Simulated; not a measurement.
# Image charges in a defect calculation: V_O in SnO₂

An O vacancy (V_O) in SnO₂ (Pnnm), in a supercell of 72 atoms. The total energies were computed with PBEsol. The same total energies are turned into formation energies twice: with the image charges screened by the host's static dielectric constant, and with the electronic dielectric constant.

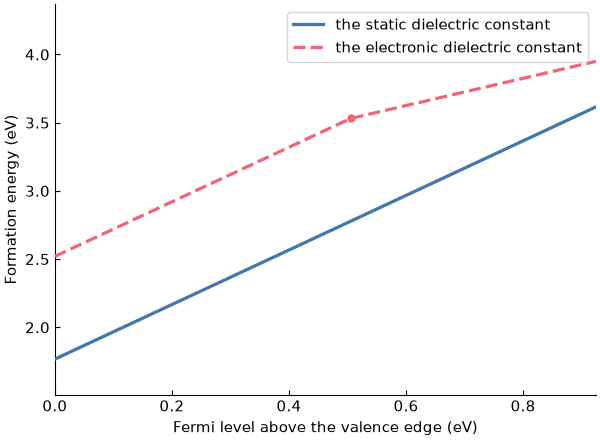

| charge state | static dielectric constant (eV) | the electronic dielectric constant (eV) | difference (eV) |
| --- | --- | --- | --- |
| +2 | 1.77 | 2.52 | 0.75 |
| +1 | 2.84 | 3.03 | 0.19 |
| 0 | 3.99 | 3.99 | 0.00 |

The ions were relaxed, so their share of the screening is missing; the state +2 shifts up by 0.75 eV, while the neutral one stays. The lowest states through the gap then read +2 → +1 in place of +2. Energies are for the Fermi level at the valence edge, with pure elements as references.

Measured cost of this study's runs, whether or not they are used above, all on 4 threads of Arm Neoverse V2, shared host:

| run | level | formula | atoms | charge | k-mesh | cutoff | runs | wall time |
| --- | --- | --- | --- | --- | --- | --- | --- | --- |
| relaxation of atoms | PBEsol, spin-polarised | Sn24O47 | 71 | -1 | 1×1×1 | 420 eV | 1 | 3.5 min |
| relaxation of atoms | PBEsol | Sn24O47 | 71 | 0 | 1×1×1 | 420 eV | 1 | 95 s |
| relaxation of atoms | PBEsol, spin-polarised | Sn24O47 | 71 | +1 | 1×1×1 | 420 eV | 1 | 2.3 min |
| relaxation of atoms | PBEsol | Sn24O47 | 71 | +2 | 1×1×1 | 420 eV | 1 | 85 s |
| relaxation of atoms and bands | PBEsol | SnO2 | 6 | 0 | 2×2×3 | 420 eV | 1 | 4.6 s |
| SCF and fields at the nuclei, from a saved state | PBEsol, spin-polarised | Sn24O47 | 71 | -1 | 2×2×2 | 420 eV | 1 | 5.1 min |
| SCF, from a saved state | PBEsol | Sn24O47 | 71 | 0 | 2×2×2 | 420 eV | 4 | 94 s to 1.8 min each |
| SCF and fields at the nuclei, from a saved state | PBEsol, spin-polarised | Sn24O47 | 71 | +1 | 2×2×2 | 420 eV | 1 | 4.1 min |
| SCF, from a saved state | PBEsol | Sn24O47 | 71 | +2 | 2×2×2 | 420 eV | 1 | 1.9 min |
| SCF and bands | PBEsol | SnO2 | 6 | 0 | 4×4×6 | 420 eV | 1 | 2.3 s |
| place-levels (post-processing) | PBEsol | Sn24O47 | 71 | 0 | – | – | 1 | 0.38 s |
| place-levels (post-processing) (altered settings) | PBEsol | Sn24O47 | 71 | 0 | – | – | 1 | 0.36 s |

Each time is that of one step. Some steps read the files of earlier runs, which need not all be listed here.
